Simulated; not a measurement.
# Band structure of Lu₂CCl₂

A single layer of Lu₂CCl₂ with a hexagonal cell, 6.0 Å from its lowest to its highest nuclei, a = 3.531 Å in the plane. The plot shows bands taken from a PBEsol calculation by the program (a plane-wave cutoff of 420 eV and 6 × 6 × 1 k-points). Dots are the computed points. Zero is the top of the valence band.

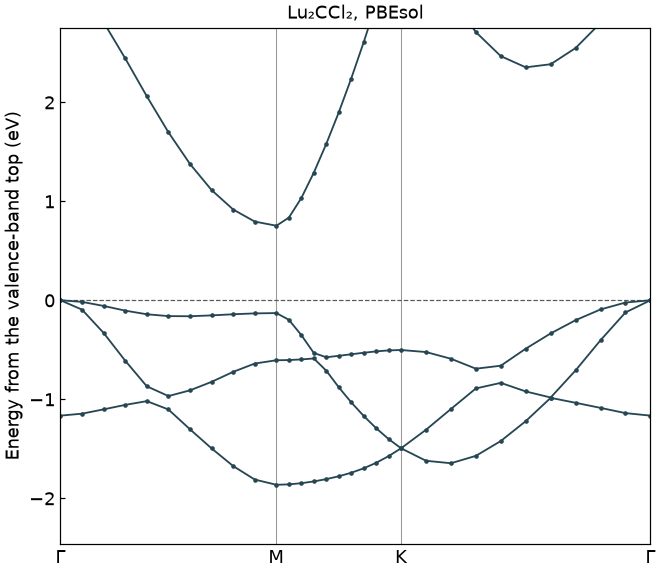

On the lines shown, the highest filled state is at Γ, the lowest empty one at M. The gap between them is 0.75 eV and indirect; the smallest vertical gap is 0.88 eV, at M. The uppermost set of filled bands, three in number, spans 1.9 eV on these lines. PBEsol as a rule gives too small a gap, so the measured one is probably larger.

The run (SCF and bands, PBEsol, Lu2CCl2, 5 atoms, k-mesh 6×6×1, cutoff 420 eV) took 5.6 s on 4 threads of Arm Neoverse V2, shared host.
